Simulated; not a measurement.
# Collinear magnetic orders of hypothetical LaNi2Bi2

A self-consistent run ends on one state, which hangs on the start. Several orders of hypothetical LaNi2Bi2 are therefore started and their energies compared.

Program: an electronic-structure code. Level of theory: PBE; plane-wave spin-polarised DFT, collinear, default PAW files, relaxation of atoms and cell. Results are calculated unless marked as measured.

### Step 1. Set-up

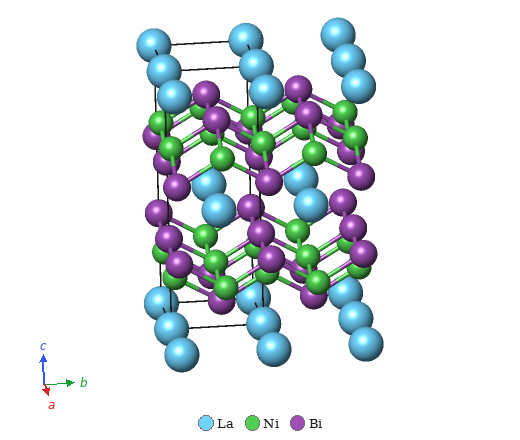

Start, viewed slightly off an axis; lanthanum blue, nickel green, bismuth purple. 2×2×1 cells are drawn. This picture shows the conventional cell, with its axes. Some periodic images of atoms are drawn too.

### Step 2. Coarse relaxation

Cell and atoms are relaxed together, until forces and stress fall under their thresholds.

Contents of input.yaml:

```yaml
crystal:
  lattice:
    - [-2.002134, 2.002134, 5.802501]
    - [2.002134, -2.002134, 5.802501]
    - [2.002134, 2.002134, -5.802501]
  atoms:
    - { symbol: La, position: [0.0, 0.0, 0.0] }
    - { symbol: Ni, position: [0.75, 0.25, 0.5], spin: 1.0 }
    - { symbol: Ni, position: [0.25, 0.75, 0.5], spin: 1.0 }
    - { symbol: Bi, position: [0.35034909, 0.35034909, 0.0] }
    - { symbol: Bi, position: [0.64965091, 0.64965091, 0.0] }
magnetization:
  spin_polarized: true
kpoints:
  mp_grid: { grid: [10, 10, 10] }
hamiltonian:
  xc: pbe
scf:
  occupations: { method: fermi_dirac, width: 0.05 }
  lower_state_search: "off"
relax:
  adjacent_minimum: "off"
  f_tol: 0.05
  max_steps: 40
  cell: { stress_tol: 0.5 }
```

Run with:

```
> dft run input.yaml --threads 2 --pin off --max-ram 5120MiB --backend cpu --events-out ev --progress --plain --runs-dir out
```

Numbers of over 12 decimals in the logs are rounded to 6 here.

The program printed:

```text
basis.fft_grid_basis auto: the FFT boxes are laid along the combinations [[1, 0, 1], [0, 1, 1], [0, 0, 1]] of the cell's own vectors, 4.004, 4.004 and 6.456 Å long. The dense box has 27×27×45 points. Along the cell's own vectors, as sized, it would have 45×45×45, 2.78 times as many. Of the 16 symmetry operations that the crystal satisfies within crystal.symmetry.tolerance (time reversal apart; of a slab, those that k [...]
Engine: dft, aarch64-unknown-linux-gnu
Pseudopotentials: kind: paw
Pseudopotential: La, paw, valence charge 11, recommended cutoff 420 eV (normal), La.paw
Pseudopotential: Ni, paw, valence charge 18, recommended cutoff 420 eV (normal), Ni.paw
Pseudopotential: Bi, paw, valence charge 15, recommended cutoff 420 eV (normal), Bi.paw
Functional definition: PBE
  parameter kappa = 0.804
  parameter beta = 0.066725
  exchange = pbe_x(kappa = kappa, mu = beta*pi^2/3)
  correlation = pbe_c(beta = beta)
Crystal: 5 atoms, lattice volume = 93.038 Å³
Basis set: ecut = 420 eV, 1831 PW (Γ), FFT grids on a1+a3, a2+a3, a3, exchange–correlation on 54×54×90 points (8 copies of the dense FFT grid, shifted against one another)
Bands: 48, of which v1, the nominal top of the filled ones, is band 39 counted from 1 (38 counted from 0)
Symmetry: 16 space group operations
Space group: I4/mmm (ITA 139), of the structure as read, at distance tolerance 4.5e-5 Å
Magnetic group: BNS 139.531 (UNI 1191), of the structure as read, at distance tolerance 4.5e-5 Å
k-points: 102 of 1000
Non-local potential: La, projectors of the file, l = 0: 3, l = 1: 2, l = 2: 2, l = 3: 3
Non-local potential: Ni, projectors of the file, l = 0: 3, l = 1: 2, l = 2: 3, l = 3: 1
Non-local potential: Bi, projectors of the file, l = 0: 2, l = 1: 2, l = 2: 2, l = 3: 2
PAW form: soft (Blöchl's): semilocal exchange-correlation on the pseudo side does not see the compensation charge
PAW one-centre angular grid: La, 590 points (default); XC on 64 Gauss nodes
PAW one-centre angular grid: Ni, 590 points (default); XC on 64 Gauss nodes
PAW one-centre angular grid: Bi, 590 points (default); XC on 64 Gauss nodes
Initial density: superposition of atomic densities (chi_scale 0.1, normalization cell, long waves kept (reshape's long-wave potential 0.00 eV rms))
Starting moments: Σ|m| = 2 μB on 2 of 5 sites
Initial wavefunctions: pseudopotential atomic-orbital guess
Functional: x = pbe(κ = 0.804, μ = 0.219515), c = pbe(β = 0.066725)
SCF iter   1: F=—  HF=-42721.682742 eV  |F-HF|=—  |Δ(HF+E_count)|=         —  Δρ=6.78e-2 (↑3.84e-2 ↓6.78e-2)  dr2=3.77e0  dr2_m=2.05e0  M=0.388 μB ∫|m|=0.545 μB  β_m=0.30  ethr=3.10e-3  ⟨swp⟩=6.3  Hψ=34355  notcnv=0
preconditioner: auto → Kerker (q_TF=auto, 2.644 Å⁻¹)  [metal: Δε(μ)=0.008 eV  Ē_g=12.381 eV  σ=0.050 eV  W_gap=0.04  n_scr=32 (ndim 8)  ℏωp=29.6 eV  f_vac=0.000  D(μ)=3.20/eV (n_scr^D=32)]
spin=Collinear: Kerker preconditioning applied to the charge; magnetization (m = ρ↑ − ρ↓) channel mixes plain (no charge-response kernel on spin).
SCF iter   2: F=—  HF=-42721.357948 eV  |F-HF|=—  |Δ(HF+E_count)|=   3.25e-1  Δρ=4.01e-2 (↑3.92e-2 ↓4.01e-2)  dr2=1.80e0  dr2_m=1.16e0  M=0.340 μB ∫|m|=0.479 μB  β_m=0.30  ethr=3.10e-3  ⟨swp⟩=2.3  Hψ=14501  notcnv=0  defer=179
SCF iter   3: F=—  HF=-42721.076147 eV  |F-HF|=—  |Δ(HF+E_count)|=   2.82e-1  Δρ=4.11e-2 (↑2.15e-2 ↓4.11e-2)  dr2=7.41e-1  dr2_m=7.77e-1  M=0.239 μB ∫|m|=0.357 μB  β_m=0.30  ethr=2.34e-3  ⟨swp⟩=3.6  Hψ=17181  notcnv=0  defer=178
SCF iter   4: F=—  HF=-42720.954925 eV  |F-HF|=—  |Δ(HF+E_count)|=   1.21e-1  Δρ=2.34e-2 (↑2.34e-2 ↓2.27e-2)  dr2=3.58e-2  dr2_m=4.44e-1  M=0.220 μB ∫|m|=0.309 μB  β_m=0.30  ethr=9.63e-4  ⟨swp⟩=3.0  Hψ=17678  notcnv=0  defer=263
[...]
relax step   4: F+E_penalty+E_count = -42724.18200898 eV  Δ(F+E_penalty+E_count) = -9.905e-2 eV  max|allowed force component| = 4.361e-1 eV/Å  Δτ_max = 0.0589 Å  P = +0.887 GPa  Ω = 112.978 Å³  energy of the carried Pulay correction = -6.897e-3 eV  (8 SCF iters, dr2 threshold 5.00e-7 eV, accepted)
[...]
relax step   6: F+E_penalty+E_count = -42724.20763865 eV  Δ(F+E_penalty+E_count) = -4.132e-3 eV  max|allowed force component| = 4.735e-2 eV/Å  Δτ_max = 0.0025 Å  P = -0.426 GPa  Ω = 114.838 Å³  energy of the carried Pulay correction = -7.473e-3 eV  (7 SCF iters, dr2 threshold 5.00e-7 eV, accepted)
[...]
relax step   8: F+E_penalty+E_count = -42724.25980775 eV  Δ(F+E_penalty+E_count) = -5.012e-2 eV  max|allowed force component| = 8.490e-3 eV/Å  Δτ_max = 0.0000 Å  P = +0.771 GPa  Ω = 114.385 Å³  stress off target by 1.18e0 GPa  SCF on the basis re-selected at this cell (its energy is not comparable with the rows above)  (8 SCF iters)
[...]
relax step  10: F+E_penalty+E_count = -42724.27430172 eV  Δ(F+E_penalty+E_count) = -1.631e-4 eV  max|allowed force component| = 6.293e-4 eV/Å  Δτ_max = 0.0000 Å  P = +0.265 GPa  Ω = 115.184 Å³  stress off target by 3.24e-1 GPa  SCF on the basis re-selected at this cell (its energy is not comparable with the rows above)  (6 SCF iters)
basis re-selected at this cell: Δ(F+E_penalty+E_count) = -1.631e-4 eV, ΔP = -0.005 GPa vs the last step (what re-selecting the basis moved, of the pressure what is left beyond the Pulay correction that the steps carried, after the strain that the cell walked since its last selection, with what the two solves' SCF thresholds leave and, on support functions, any second-order correction that the steps lacked; it is no m [...]
SCF converged after 6 iterations
Magnetization: -0.0000 μB (38.5000 up, 38.5000 down)
Absolute magnetization: 0.0000 μB (∫|ρ↑−ρ↓|, with the PAW one-centre terms)
Spin contamination: 0.0000 ħ² per cell (⟨S²⟩ above its minimum at these occupations)
Per-site moments (μB) at R_I (Å): [(-3.6376815306418824e-9, 1.474785), (-1.0174399699261524e-8, 1.066777), (-1.0174399408970194e-8, 1.066777), (1.8205930740222873e-10, 1.066777), (1.8205946783679832e-10, 1.066777)]
Free energy (F): -42724.274302 eV
Harris-Foulkes:  -42724.274302 eV  (|F-HF|=1.40e-9)
Internal energy: -42724.254933 eV  (E = F + TS)
E sigma→0 (E₀):  -42724.264618 eV
Entropy (-TS):   -0.019368 eV (-3.874 meV/atom)
Fermi energy:    13.617431 eV
--- Per-component energies (eV) ---
  E_band       = -855.091708
  E_kinetic    = 1369.727248
  E_local      = -13353.524664  (includes V_loc(G=0)·N_el)
  E_nonlocal   = 2505.017429
  E_hartree    = 5498.587383
  E_xc         = -608.277776
  E_vxc        = -651.231216  (∫ρ·V_xc dr)
  E_paw        = -30023.225889  (= ΣΔE_a)
  E_vpaw       = -1722.260288  (= ΣTr[D̂ρ^β])
  E_aug_tail   = 0.000137  (compensation charges beyond the density's cutoff)
  E_ewald      = -8112.558802
  E_smearing   = -0.019368  (= −TS)
  E_closure    = 0.000000  (closes the sum)
  Σ components = -42724.274302   (vs F -42724.274302, Δ=0.00e0)
--- Forces (eV/Å), atoms counted from 1 ---
  atom   1  La    -0.00000000     0.00000000     0.00000000
  atom   2  Ni     0.00000000     0.00000000     0.00000000
  atom   3  Ni    -0.00000000     0.00000000    -0.00000000
  atom   4  Bi     0.00000000     0.00000000    -0.00062928
  atom   5  Bi    -0.00000000     0.00000000     0.00062928
  max |Σ_I F_I| component: 5.20e-17 eV/Å
--- Stress (GPa, compression-positive) ---
        0.324372      -0.000000      -0.000000
       -0.000000       0.324372      -0.000000
       -0.000000      -0.000000       0.147424
  P = ⅓ Tr σ = 0.2654 GPa (2.654 kbar)
--- Relaxed structure (8 steps of the walk, 8 accepted, 2 SCFs on fresh bases) ---
  F+E_penalty+E_count = -42724.27430172 eV   max|allowed force component| = 6.293e-4 eV/Å   (the final SCF, on the basis selected at the relaxed cell)
  cell:  # Å, volume = 115.1841 Å³
    - [-2.289990, 2.289990, 5.491178]
    - [2.289990, -2.289990, 5.491178]
    - [2.289990, 2.289990, -5.491178]
  atoms:
    - { symbol: La, position: [-2.765392397654988e-19, -2.7653923976549877e-19, 0] }
    - { symbol: Ni, position: [0.75, 0.25, 0.500000] }
    - { symbol: Ni, position: [0.25, 0.75, 0.500000] }
    - { symbol: Bi, position: [0.359418, 0.359418, 0] }
    - { symbol: Bi, position: [0.640582, 0.640582, 0] }
```

The job ended after 6.1 min (2 threads of Arm Neoverse V1, shared host; peak memory 1 GiB; 12 min of CPU time).

Step by step:

| step | energy less that of the first step (eV) | largest force component (eV/Å) | pressure (GPa) | volume (Å³) |
| --- | --- | --- | --- | --- |
| 1 | 0.0000 | 5.3999 | 38.52 | 93.04 |
| 2 | -2.6059 | 1.5825 | 12.30 | 104.29 |
| 3 | -3.0825 | 0.7133 | 3.24 | 112.19 |
| 4 | -3.1815 | 0.4361 | 0.89 | 112.98 |
| 5 | -3.2030 | 0.0217 | -0.98 | 115.66 |
| 6 | -3.2071 | 0.0474 | -0.43 | 114.84 |
| 7 | -3.2092 | 0.0018 | -0.12 | 114.39 |
| 8* | -3.2593 | 0.0085 | 0.77 | 114.39 |
| 9 | -3.2736 | 0.0005 | 0.27 | 115.18 |
| 10* | -3.2738 | 0.0006 | 0.27 | 115.18 |

Relaxation steps marked * repeat the geometry before them on a plane-wave basis chosen anew for their cell, so energy and pressure can jump there.

Forces are held to the 16 operations that the run works with; a distortion that breaks them can't arise in this run.

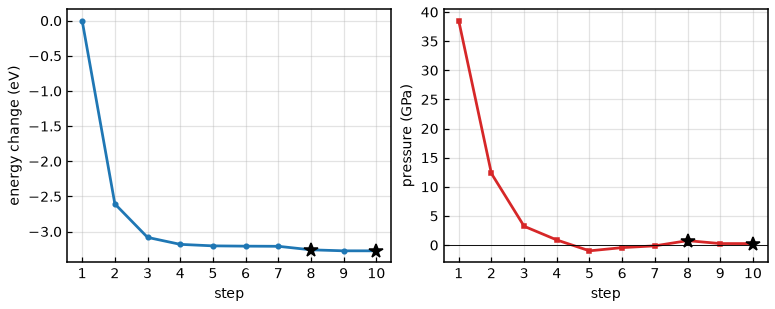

Energy and pressure along the relaxation. Stars mark steps on a basis chosen anew.

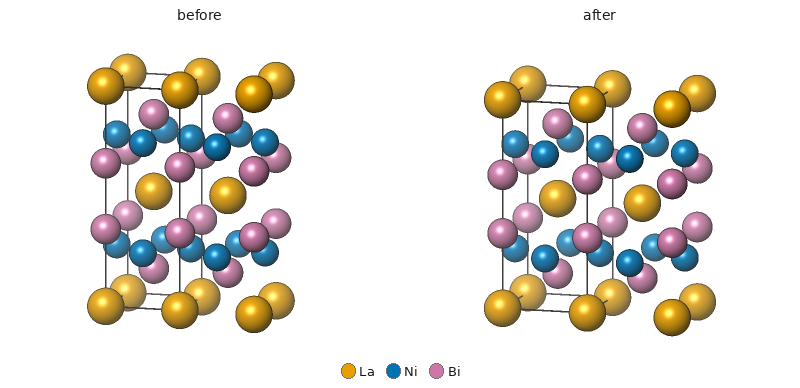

Before and after, at one scale.

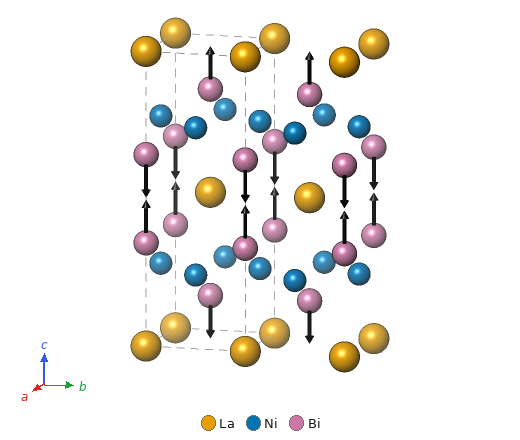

Displacements in the relaxation, exaggerated, measured against the changing cell; the longest in the cell stands for 0.10 Å. 1×2×1 conventional cells are drawn. Some periodic images of atoms are drawn too.

| cell as run | before | after | change |
| --- | --- | --- | --- |
| a (Å) | 6.456 | 6.375 | -1.3 % |
| b (Å) | 6.456 | 6.375 | -1.3 % |
| c (Å) | 6.456 | 6.375 | -1.3 % |
| α (°) | 143.87 | 137.90 | -4.2 % |
| β (°) | 143.87 | 137.90 | -4.2 % |
| γ (°) | 52.02 | 61.06 | +17.4 % |
| volume (Å³/atom) | 18.61 | 23.04 | +23.8 % |

The atoms that moved most (Å, as changes of fractional coordinates times the final cell):

| atom | dx | dy | dz | length |
| --- | --- | --- | --- | --- |
| Bi4 | 0.000 | 0.000 | 0.100 | 0.100 |
| Bi5 | 0.000 | 0.000 | -0.100 | 0.100 |

The relaxation ends with a largest force component of 6.3e-4 eV/Å and a pressure of 0.27 GPa.

### Step 3. Relaxing the structure

This relaxation starts from the cell in which the run before ended, with a plane-wave basis chosen for that cell.

input.yaml, the sections that differ from step 2:

```yaml
crystal:
  lattice:
    - [-2.28998996, 2.28998996, 5.49117783]
    - [2.28998996, -2.28998996, 5.49117783]
    - [2.28998996, 2.28998996, -5.49117783]
  atoms:
    - { symbol: La, position: [0.0, 0.0, 0.0] }
    - { symbol: Ni, position: [0.75, 0.25, 0.5], spin: 1.0 }
    - { symbol: Ni, position: [0.25, 0.75, 0.5], spin: 1.0 }
    - { symbol: Bi, position: [0.3594178, 0.3594178, 0.0] }
    - { symbol: Bi, position: [0.6405822, 0.6405822, 0.0] }
kpoints:
  mp_grid: { grid: [12, 12, 12] }
relax:
  adjacent_minimum: "off"
  f_tol: 0.01
  max_steps: 60
  cell: {}
# magnetization, hamiltonian, scf: as in step 2
```

The program printed:

```text
[...]
Crystal: 5 atoms, lattice volume = 115.184 Å³
Basis set: ecut = 420 eV, 2267 PW (Γ), exchange–correlation on 90×90×90 points (8 copies of the dense FFT grid, shifted against one another)
Bands: 48, of which v1, the nominal top of the filled ones, is band 39 counted from 1 (38 counted from 0)
Symmetry: 16 space group operations
[...]
k-points: 163 of 1728
[...]
Starting moments: Σ|m| = 2 μB on 2 of 5 sites
[...]
SCF iter   1: F=—  HF=-42725.143651 eV  |F-HF|=—  |Δ(HF+E_count)|=         —  Δρ=8.11e-2 (↑1.81e-2 ↓8.11e-2)  dr2=7.32e0  dr2_m=2.15e0  M=0.276 μB ∫|m|=0.545 μB  β_m=0.30  ethr=3.10e-3  ⟨swp⟩=6.1  Hψ=53756  notcnv=0
[...]
SCF iter  17: F=-42724.275286 eV  HF=-42724.275286 eV  |F-HF|=1.46e-11  |Δ(HF+E_count)|=   4.31e-9  Δρ=2.40e-7 (↑2.40e-7 ↓1.56e-7)  dr2=1.12e-10  dr2_m=2.31e-11  M=-0.000 μB ∫|m|=0.000 μB  ethr=1.00e-12  ⟨swp⟩=1.8  Hψ=45242  notcnv=0
[...]
SCF 1 converged in 17 iterations: F = -42724.275286 eV  dr2 = 1.12e-10
[...]
relax step   1: F+E_penalty+E_count = -42724.27528606 eV  Δ(F+E_penalty+E_count) = +0.000e0 eV  max|allowed force component| = 9.021e-3 eV/Å  Δτ_max = 0.0000 Å  P = +0.262 GPa  Ω = 115.184 Å³  (17 SCF iters, dr2 threshold 1.00e-7 eV, accepted)
[...]
relax step   2: F+E_penalty+E_count = -42724.27535275 eV  Δ(F+E_penalty+E_count) = -6.670e-5 eV  max|allowed force component| = 2.525e-2 eV/Å  Δτ_max = 0.0035 Å  P = -0.115 GPa  Ω = 115.789 Å³  energy of the carried Pulay correction = -1.470e-4 eV  (7 SCF iters, dr2 threshold 2.27e-7 eV, accepted)
[...]
relax step   4: F+E_penalty+E_count = -42724.27555371 eV  Δ(F+E_penalty+E_count) = -1.018e-4 eV  max|allowed force component| = 2.069e-3 eV/Å  Δτ_max = 0.0021 Å  P = -0.005 GPa  Ω = 115.583 Å³  energy of the carried Pulay correction = -9.755e-5 eV  (5 SCF iters, dr2 threshold 7.79e-8 eV, accepted)
[...]
relax step   5: F+E_penalty+E_count = -42724.27564993 eV  Δ(F+E_penalty+E_count) = -9.623e-5 eV  max|allowed force component| = 2.091e-3 eV/Å  Δτ_max = 0.0000 Å  P = -0.006 GPa  Ω = 115.583 Å³  stress off target by 2.42e-2 GPa  SCF on the basis re-selected at this cell (its energy is not comparable with the rows above)  (8 SCF iters)
[...]
SCF converged after 8 iterations
Magnetization: 0.0000 μB (38.5000 up, 38.5000 down)
Absolute magnetization: 0.0000 μB (∫|ρ↑−ρ↓|, with the PAW one-centre terms)
[...]
Per-site moments (μB) at R_I (Å): [(9.359306093795834e-10, 1.475897), (1.3916565905340286e-10, 1.067982), (1.39165630368133e-10, 1.067982), (-1.7171547135985886e-10, 1.067982), (-1.7171539721171985e-10, 1.067982)]
Free energy (F): -42724.275650 eV
[...]
Internal energy: -42724.257062 eV  (E = F + TS)
E sigma→0 (E₀):  -42724.266356 eV
Entropy (-TS):   -0.018588 eV (-3.718 meV/atom)
Fermi energy:    13.559100 eV
[...]
--- Forces (eV/Å), atoms counted from 1 ---
  atom   1  La     0.00000000     0.00000000    -0.00000000
  atom   2  Ni     0.00000000    -0.00000000     0.00000000
  atom   3  Ni    -0.00000000    -0.00000000     0.00000000
  atom   4  Bi    -0.00000000    -0.00000000    -0.00209087
  atom   5  Bi     0.00000000     0.00000000     0.00209087
  max |Σ_I F_I| component: 1.39e-17 eV/Å
--- Stress (GPa, compression-positive) ---
        0.003267       0.000000       0.000000
        0.000000       0.003267       0.000000
        0.000000       0.000000      -0.024235
  P = ⅓ Tr σ = -0.0059 GPa (-0.059 kbar)
--- Relaxed structure (4 steps of the walk, 4 accepted, 1 SCFs on fresh bases) ---
[...]
cell:  # Å, volume = 115.5830 Å³
    - [-2.293820, 2.293820, 5.491810]
    - [2.293820, -2.293820, 5.491810]
    - [2.293820, 2.293820, -5.491810]
  atoms:
    - { symbol: La, position: [0, 0, 0] }
    - { symbol: Ni, position: [0.750000, 0.250000, 0.500000] }
    - { symbol: Ni, position: [0.250000, 0.750000, 0.500000] }
    - { symbol: Bi, position: [0.359313, 0.359313, 0] }
    - { symbol: Bi, position: [0.640687, 0.640687, 0] }
```

Run time: 5.3 min. Hardware: 2 threads; peak memory 1.4 GiB; 11 min of CPU time.

Relaxation path:

| step | energy less that of the first step (eV) | largest force component (eV/Å) | pressure (GPa) | volume (Å³) |
| --- | --- | --- | --- | --- |
| 1 | 0.0000 | 0.0090 | 0.26 | 115.18 |
| 2 | -0.0001 | 0.0253 | -0.11 | 115.79 |
| 3 | -0.0002 | 0.0353 | -0.05 | 115.62 |
| 4 | -0.0003 | 0.0021 | -0.01 | 115.58 |
| 5* | -0.0004 | 0.0021 | -0.01 | 115.58 |

Relaxation steps marked * repeat the geometry before them on a plane-wave basis chosen anew for their cell, so energy and pressure can jump there.

The run keeps the 16 symmetry operations that it works with, so distortions that break them were not tested.

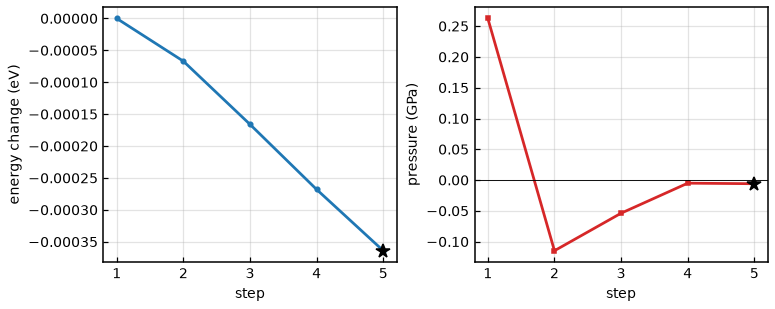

Energy and pressure along the relaxation. Stars mark steps on a basis chosen anew.

| conventional cell, symmetrised | before | after | change |
| --- | --- | --- | --- |
| a (Å) | 4.580 | 4.588 | +0.2 % |
| b (Å) | 4.580 | 4.588 | +0.2 % |
| c (Å) | 10.982 | 10.984 | +0.0 % |
| volume (Å³/atom) | 23.04 | 23.12 | +0.3 % |

Final coordinates:

```xyz
5
Lattice="-2.2938 2.2938 5.4918 2.2938 -2.2938 5.4918 2.2938 2.2938 -5.4918" Properties=species:S:1:pos:R:3 pbc="T T T"
La    0.0000    0.0000    0.0000
Ni    0.0000    2.2938    2.7459
Ni    2.2938    0.0000    2.7459
Bi    0.0000    0.0000    3.9466
Bi    0.0000    0.0000    7.0371
```

The cell grew by 0.3 % in volume.

[end of part 1 of 2]

[Logs and program files are shortened in this print: banners, set-up blocks, solver, clock and traceback lines can be left out without a mark of their own.]

[Logs are printed without paths, hosts, clocks, repeated set-up lines and the standing remarks that a program may print on its own settings, such as how far it seeks lower states.]

[Hosts, paths, dates, database ids (printed as entryN), source tags and the programs' standing remarks are cut or masked in the printed files.]

[Where a cell is said to come from a database of computed structures, the database is the Materials Project.]
